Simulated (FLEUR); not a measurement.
# Magnetic state of CrPdO2 from several starts, part 2 of 3

Wanted: the moments of CrPdO2 and the energy of each order that was tried.

FLEUR MaX-R8.1; PBEsol with U = 3.5 eV on Cr d; all-electron FLAPW, Dirac cores, scalar-relativistic bands.

So far, largest spin moment in the muffin-tin sphere (μB): step 2 (run 1 (ferro +)) 2.87.

### 3. Order 2, typed as antiferro q=(0,1/2,1/2) +-

Reversing part of the moments tests the sign of the couplings between them.

The cell is doubled to 8 atoms to hold this order. The mesh is halved along the doubled vector, so that both cells sample the same points. The k list default-1 (kpts.xml, not shown) is a Γ-centred 8×4×8 mesh.

The input, inp.xml:

```
<?xml version="1.0" encoding="UTF-8" standalone="no"?>
<fleurInput fleurInputVersion="0.39">
   <comment>
      CrPdO2
   </comment>
   <calculationSetup>
      <cutoffs Kmax="4.4" Gmax="13.2" GmaxXC="13.2" numbands="0"/>
      <scfLoop itmax="130" minDistance="0.0001" maxIterBroyd="15" imix="Anderson" alpha="0.05" precondParam="0.0" spinf="2.0" sdNocoIR="T"/>
      <coreElectrons ctail="T" frcor="F" kcrel="0" coretail_lmax="0"/>
      <xcFunctional name="PBEs" relativisticCorrections="F"/>
      <magnetism jspins="2"/>
      <soc l_soc="F" theta="0.0" phi="0.0" spav="F"/>
      <expertModes spex="0" secvar="F"/>
      <geometryOptimization l_f="F" forcealpha="1.0" forcemix="BFGS" epsdisp="0.00001" epsforce="0.00001"/>
      <ldaU l_linMix="F" mixParam="0.05" spinf="1.0"/>
   </calculationSetup>
   <cell>
      <bzIntegration valenceElectrons="84.0" mode="hist" fermiSmearingEnergy="0.00293995">
         <kPointListSelection listName="default-1"/>
         <xi:include xmlns:xi="http://www.w3.org/2001/XInclude" href="kpts.xml"> </xi:include>
      </bzIntegration>
      <xi:include xmlns:xi="http://www.w3.org/2001/XInclude" href="sym.xml"> </xi:include>
      <bulkLattice scale="1.0">
         <bravaisMatrix>
            <row-1>    2.7817832282459318     1.6060632956172374    11.3750129740966681</row-1>
            <row-2>   -5.5635664565296583     3.2121265911777828    22.7500259482122296</row-2>
            <row-3>   -2.7817832283026234    -1.6060632957873127    22.7500259481933362</row-3>
         </bravaisMatrix>
      </bulkLattice>
   </cell>
   <atomSpecies>
      <species name="Chromium (3.000" element="Cr" atomicNumber="24">
         <mtSphere radius="2.32" gridPoints="767" logIncrement="0.016"/>
         <atomicCutoffs lmax="8" lnonsphr="6"/>
         <electronConfig flipSpins="F">
            <coreConfig>(1s1/2) (2s1/2) (2p1/2) (2p3/2)</coreConfig>
            <valenceConfig>(3s1/2) (3p1/2) (3p3/2) (4s1/2) (3d3/2) (3d5/2)</valenceConfig>
            <stateOccupation state="(4s1/2)" spinUp="0.5" spinDown="0.5"/>
            <stateOccupation state="(3d3/2)" spinUp="1.0" spinDown="1.0"/>
            <stateOccupation state="(3d5/2)" spinUp="3.0" spinDown="0.0"/>
         </electronConfig>
         <energyParameters s="4" p="4" d="3" f="4"/>
         <ldaU l="2" U="3.5" J="0.0" l_amf="F"/>
         <lo type="SCLO" l="0" n="3" eDeriv="0"/>
         <lo type="SCLO" l="1" n="3" eDeriv="0"/>
      </species>
      <species name="Chromium (-3.000" element="Cr" atomicNumber="24">
         <mtSphere radius="2.32" gridPoints="767" logIncrement="0.016"/>
         <atomicCutoffs lmax="8" lnonsphr="6"/>
         <electronConfig flipSpins="F">
            <coreConfig>(1s1/2) (2s1/2) (2p1/2) (2p3/2)</coreConfig>
            <valenceConfig>(3s1/2) (3p1/2) (3p3/2) (4s1/2) (3d3/2) (3d5/2)</valenceConfig>
            <stateOccupation state="(4s1/2)" spinUp="0.5" spinDown="0.5"/>
            <stateOccupation state="(3d3/2)" spinUp="1.0" spinDown="1.0"/>
            <stateOccupation state="(3d5/2)" spinUp="0.0" spinDown="3.0"/>
         </electronConfig>
         <energyParameters s="4" p="4" d="3" f="4"/>
         <ldaU l="2" U="3.5" J="0.0" l_amf="F"/>
         <lo type="SCLO" l="0" n="3" eDeriv="0"/>
         <lo type="SCLO" l="1" n="3" eDeriv="0"/>
      </species>
      <species name="Palladium (Pd)" element="Pd" atomicNumber="46">
         <mtSphere radius="2.39" gridPoints="791" logIncrement="0.016"/>
         <atomicCutoffs lmax="8" lnonsphr="6"/>
         <electronConfig flipSpins="F">
            <coreConfig>(1s1/2) (2s1/2) (2p1/2) (2p3/2) (3s1/2) (3p1/2) (3p3/2) (4s1/2) (3d3/2) (3d5/2)</coreConfig>
            <valenceConfig>(4p1/2) (4p3/2) (5s1/2) (4d3/2) (4d5/2)</valenceConfig>
            <stateOccupation state="(5s1/2)" spinUp="0.500000" spinDown="0.500000"/>
            <stateOccupation state="(4d3/2)" spinUp="1.800000" spinDown="1.800000"/>
            <stateOccupation state="(4d5/2)" spinUp="2.700000" spinDown="2.700000"/>
         </electronConfig>
         <energyParameters s="5" p="5" d="4" f="4"/>
         <lo type="SCLO" l="1" n="4" eDeriv="0"/>
      </species>
      <species name="Oxygen (O)" element="O" atomicNumber="8">
         <mtSphere radius="1.31" gridPoints="433" logIncrement="0.024"/>
         <atomicCutoffs lmax="6" lnonsphr="4"/>
         <electronConfig flipSpins="F">
            <coreConfig>(1s1/2)</coreConfig>
            <valenceConfig>(2s1/2) (2p1/2) (2p3/2)</valenceConfig>
            <stateOccupation state="(2p1/2)" spinUp="0.666667" spinDown="0.666667"/>
            <stateOccupation state="(2p3/2)" spinUp="1.333333" spinDown="1.333333"/>
         </electronConfig>
         <energyParameters s="2" p="2" d="3" f="4"/>
      </species>
   </atomSpecies>
   <atomGroups>
      <atomGroup species="Chromium (3.000">
         <relPos label="                   1">1.000/2.000 .0000000000 1.000/2.000</relPos>
         <force calculate="T" relaxXYZ="TTT"/>
      </atomGroup>
      <atomGroup species="Chromium (-3.000">
         <relPos label="                   2">1.000/2.000 1.000/2.000 1.000/2.000</relPos>
         <force calculate="T" relaxXYZ="TTT"/>
      </atomGroup>
      <atomGroup species="Palladium (Pd)">
         <relPos label="                   3">.0000000000 .0000000000 .0000000000</relPos>
         <force calculate="T" relaxXYZ="TTT"/>
      </atomGroup>
      <atomGroup species="Palladium (Pd)">
         <relPos label="                   4">.0000000000 1.000/2.000 .0000000000</relPos>
         <force calculate="T" relaxXYZ="TTT"/>
      </atomGroup>
      <atomGroup species="Oxygen (O)">
         <relPos label="                   5">-.1113259100 .0000000000 -.1113259100</relPos>
         <relPos label="                   7">.1113259100 .0000000000 .1113259100</relPos>
         <force calculate="T" relaxXYZ="TTT"/>
      </atomGroup>
      <atomGroup species="Oxygen (O)">
         <relPos label="                   6">-.1113259100 1.000/2.000 -.1113259100</relPos>
         <relPos label="                   8">.1113259100 1.000/2.000 .1113259100</relPos>
         <force calculate="T" relaxXYZ="TTT"/>
      </atomGroup>
   </atomGroups>
   <output dos="F" band="F" slice="F">
      <bandDOS minEnergy="-.5*Htr" maxEnergy="0.5*Htr" sigma="0.015" storeEVData="T"/>
      <plotting iplot="0" polar="F">
         <plot TwoD="T" vec1="  1.0  0.0  0.0" vec2="  0.0  1.0  0.0" vec3="  0.0  0.0  1.0" zero="  0.0  0.0  0.0" file="plot"/>
      </plotting>
      <moessbauerParams electricFieldGradient="F" isomerShift="F" coreHyperfine="F" valenceHyperfine="F"/>
   </output>
</fleurInput>
```

The input, crystal.txt:

```
CrPdO2
&input film=F cartesian=F /
1.47205629008  0.84989209532  6.01939763970
-2.94411258018  1.69978419061  12.03879527941
-1.47205629011  -0.84989209541  12.03879527940
1.8897261246
1.0 1.0 1.0

8
24 0.50000000000  0.00000000000  0.50000000000 : 3.000
24 0.50000000000  0.50000000000  0.50000000000 : -3.000
46 0.00000000000  0.00000000000  0.00000000000
46 0.00000000000  0.50000000000  0.00000000000
8 0.88867409000  0.00000000000  0.88867409000
8 0.88867409000  0.50000000000  0.88867409000
8 0.11132591000  0.00000000000  0.11132591000
8 0.11132591000  0.50000000000  0.11132591000

&kpt div1=8 div2=4 div3=8 gamma=T /
```

The run is started by

```
$ OMP_NUM_THREADS=1 inpgen -f crystal.txt > inpgen.log  # inp.xml is then edited as shown
$ OMP_NUM_THREADS=1 mpirun -n 4 fleur_MPI > fleur.log
```

Log:

```text
[banner, memory and clock lines left out]
Welcome to FLEUR        (www.flapw.de)
      MaX-Release 8.1          (www.max-centre.eu)

 ========== k-point set info ==========
 Selected k-point list: default-1
 k-point list type: mesh
 8 x 4 x 8
 Number of k points: 132

 ------------Calculation Setup---------------------------
 Number of PE/node        :            4
 Number of OMP-threads    :            1
 k-points in parallel     :            4
 pe's per k-point         :            1
 No of k-point loops      :           33
 Eigenvalue solver        :       lapack
 Number of basis functions:          944
 Approximate size of matrices (H+S) per k-point:         0.013 GB
 no density matrix found ... skipping LDA+U
 Reset of history
 Iteration:     1   Distance:      41.61132562 me/bohr^3
 Iteration:     2   Distance:      33.38264539 me/bohr^3
 Iteration:     3   Distance:      28.55393374 me/bohr^3
 Iteration:     4   Distance:      26.27803265 me/bohr^3
 Iteration:     5   Distance:      12.69340796 me/bohr^3
 Iteration:     6   Distance:      11.91419665 me/bohr^3
 Iteration:     7   Distance:       3.66062734 me/bohr^3
 Iteration:     8   Distance:       2.42439989 me/bohr^3
 Iteration:     9   Distance:       3.02197243 me/bohr^3
 Iteration:    10   Distance:       2.53031770 me/bohr^3
 Iteration:    11   Distance:       1.31842839 me/bohr^3
 Iteration:    12   Distance:       1.10776726 me/bohr^3
 Iteration:    13   Distance:       0.21777201 me/bohr^3
 Iteration:    14   Distance:       0.18688009 me/bohr^3
 Iteration:    15   Distance:       0.09563769 me/bohr^3
 Iteration:    16   Distance:       0.02450462 me/bohr^3
 Iteration:    17   Distance:       0.02100962 me/bohr^3
 Iteration:    18   Distance:       0.01782483 me/bohr^3
 Iteration:    19   Distance:       0.00812206 me/bohr^3
 Iteration:    20   Distance:       0.00366478 me/bohr^3
 Iteration:    21   Distance:       0.00291314 me/bohr^3
 Iteration:    22   Distance:       0.00155480 me/bohr^3
 Iteration:    23   Distance:       0.00085830 me/bohr^3
 Iteration:    24   Distance:       0.00032737 me/bohr^3
 Iteration:    25   Distance:       0.00024997 me/bohr^3
 Iteration:    26   Distance:       0.00008117 me/bohr^3

 ********************************************************************
 Run finished successfully
 Stop message:
   all done
 ********************************************************************

--- out.xml (last complete iteration) ---
<iteration numberForCurrentRun="   26" overallNumber="   26">
         [... left out ...]
         <bandgap value="0.0000016896" units="eV"/>
         <sumValenceSingleParticleEnergies value="-36.2376026969" units="Htr"/>
         <FermiEnergy value="0.3158529322" units="Htr"/>
         <valenceDensity>
            <mtCharges spin="1">
               <mtCharge atomType="1" total="7.8046748" s="1.1475690" p="3.2052701" d="3.3645723" f="0.0637657"/>
               <mtCharge atomType="2" total="4.9807188" s="1.1323361" p="3.1858865" d="0.5726387" f="0.0642183"/>
               <mtCharge atomType="3" total="7.2414969" s="0.1430814" p="3.0999323" d="3.9632078" f="0.0255403"/>
               <mtCharge atomType="4" total="7.2501651" s="0.1450853" p="3.1004073" d="3.9690675" f="0.0258157"/>
               <mtCharge atomType="5" total="2.0799062" s="0.6404981" p="1.4359215" d="0.0030893" f="0.0003367"/>
               <mtCharge atomType="6" total="2.0741998" s="0.6398522" p="1.4301081" d="0.0037383" f="0.0004273"/>
            </mtCharges>
            <mtCharges spin="2">
               <mtCharge atomType="1" total="4.9807188" s="1.1323361" p="3.1858865" d="0.5726387" f="0.0642183"/>
               <mtCharge atomType="2" total="7.8046748" s="1.1475690" p="3.2052701" d="3.3645723" f="0.0637657"/>
               <mtCharge atomType="3" total="7.2501651" s="0.1450853" p="3.1004073" d="3.9690675" f="0.0258157"/>
               <mtCharge atomType="4" total="7.2414970" s="0.1430814" p="3.0999323" d="3.9632078" f="0.0255403"/>
               <mtCharge atomType="5" total="2.0741998" s="0.6398522" p="1.4301081" d="0.0037383" f="0.0004273"/>
               <mtCharge atomType="6" total="2.0799062" s="0.6404981" p="1.4359215" d="0.0030893" f="0.0003367"/>
            </mtCharges>
            <spinDependentCharge spin="1" total="42.0000000" interstitial="6.4147324" mtSpheres="35.5852676"/>
            <spinDependentCharge spin="2" total="42.0000000" interstitial="6.4147324" mtSpheres="35.5852676"/>
            <totalCharge value="84.0000000000"/>
         </valenceDensity>
         [... left out ...]
         <magneticMomentsInMTSpheres units="muBohr">
            <globalMagMoment atomType="1" vec="0.00000   0.00000   2.82396"/>
            <localMagMoment atomType="1" vec="0.00000   0.00000   2.82396"/>
            <globalMagMoment atomType="2" vec="0.00000   0.00000  -2.82396"/>
            <localMagMoment atomType="2" vec="0.00000   0.00000  -2.82396"/>
            <globalMagMoment atomType="3" vec="0.00000   0.00000  -0.00867"/>
            <localMagMoment atomType="3" vec="0.00000   0.00000  -0.00867"/>
            <globalMagMoment atomType="4" vec="0.00000   0.00000   0.00867"/>
            <localMagMoment atomType="4" vec="0.00000   0.00000   0.00867"/>
            <globalMagMoment atomType="5" vec="0.00000   0.00000   0.00571"/>
            <localMagMoment atomType="5" vec="0.00000   0.00000   0.00571"/>
            <globalMagMoment atomType="6" vec="0.00000   0.00000  -0.00571"/>
            <localMagMoment atomType="6" vec="0.00000   0.00000  -0.00571"/>
         </magneticMomentsInMTSpheres>
         [... left out ...]
         <totalEnergy value="   -12488.8434652002" units="Htr">
            <sumOfEigenvalues value="    -7395.3423632564">
               <coreElectrons value="-7359.1047605595"/>
               <valenceElectrons value="-36.2376026969"/>
            </sumOfEigenvalues>
            <densityCoulombPotentialIntegral value="-19813.1545423428"/>
            <densityEffectivePotentialIntegral value="-20353.7870420851"/>
            <chargeDenXCDenIntegral value="-412.0828703860"/>
            <FockExchangeEnergyValence value="0.0000000000"/>
            <FockExchangeEnergyCore value="0.0000000000"/>
         [... left out ...]
            <dftUCorrection value="-0.3632676771"/>
            <tkbTimesEntropy value="0.0019016159"/>
            <freeEnergy value="-12488.8453668161"/>
            <extrapolationTo0K value="-12488.8444160081"/>
         </totalEnergy>
         [... left out ...]
         <ldaUDensityMatrixConvergence>
            <distance spin="1" distance="0.000005"/>
            <distance spin="2" distance="0.000005"/>
         </ldaUDensityMatrixConvergence>
         <densityConvergence units="me/bohr^3">
            <chargeDensity spin="1" distance="0.0000427013"/>
            <chargeDensity spin="2" distance="0.0000427062"/>
            <overallChargeDensity distance="0.0000811746"/>
            <spinDensity distance="0.0000265543"/>
         </densityConvergence>
      </iteration>
```

Wall time 16 min (4 MPI ranks of Intel Xeon Platinum 8488C (Sapphire Rapids), shared host); peak memory 0.95 GiB.

Spin moment in the muffin-tin sphere by atom:

```
atom  spin moment in the muffin-tin sphere (μB)
 Cr1                                       2.82
 Cr2                                      -2.82
 Pd3                                      -0.01
 Pd4                                       0.01
  O5                                       0.01
  O6                                      -0.01
  O7                                       0.01
  O8                                      -0.01
```

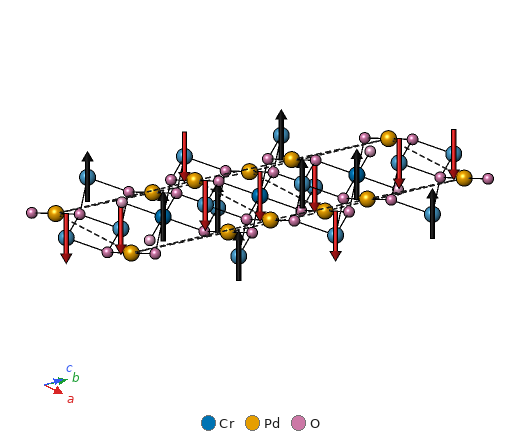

Spin moment in the muffin-tin sphere as arrows, the longest 2.82 μB. Up and down stand for the sign. Arrows give size and sign along the axis of quantisation, drawn up and down the page. The two directions have two colours. Some periodic images of atoms are drawn too.

Read from the output:

```yaml
free_energy: -339838.7950 eV
program_s_band_gap_on_this_mesh_in_a_metal_only_a_level_spacing: 1.69e-6 eV
magnetization: 0 μB
final_state: antiferromagnetic
```

It lies 5.28 meV a seeded atom under the first start, and its largest moment is 2.82 μB against 2.87 μB.

[end of part 2 of 3]

[Logs and program files are shortened in this print: banners, set-up blocks, solver, clock and traceback lines can be left out without a mark of their own.]

[Logs are printed without paths, hosts, clocks, repeated set-up lines and the standing remarks that a program may print on its own settings, such as how far it seeks lower states.]

[Hosts, paths, dates, database ids (printed as entryN), source tags and the programs' standing remarks are cut or masked in the printed files.]

[Where a cell is said to come from a database of computed structures, the database is the Materials Project.]
